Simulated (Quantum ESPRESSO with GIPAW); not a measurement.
# Chemical-shift anisotropy of ¹⁹F in MgF₂

Sellaite (MgF₂), space group P4₂/mnm, No. 136. The magnetic shielding tensors come from a GIPAW calculation (PBE, Quantum ESPRESSO), after atoms and cell had been relaxed. A straight line, fitted to 6 measured shifts of other solids with a scatter of 6.5 ppm, turns shielding into shift; the zero is CFCl₃. The plot shows what the F site would give in a powder that doesn't spin, from the shielding tensor alone; couplings to other nuclei are left out, and 0.46 ppm of broadening is added. The tensor is scaled by the slope of the line, as the shift is.

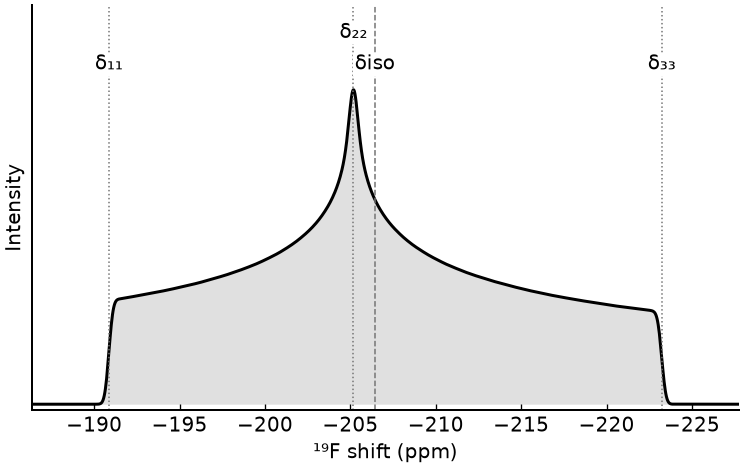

Each F atom has three Mg at 2.01 to 2.02 Å. The pattern begins at δ₁₁ = −190.9 ppm, peaks at δ₂₂ = −205.2 ppm and ends at δ₃₃ = −223.2 ppm: the shifts with the field along each of the tensor's own axes. The span is 32.3 ppm. Fast spinning at the magic angle would gather all this into one line at the mean, −206.4 ppm.

Run time: 87 s on 4 MPI ranks of Arm Neoverse V2, shared host (Quantum ESPRESSO's gipaw.x, NMR shieldings, PBE, MgF2, 6 atoms, k-mesh 4×4×5, cutoff 65 Ry). The earlier runs whose files it reads are not counted.

[This study's Quantum ESPRESSO runs used a patched development version (8.0dev).]
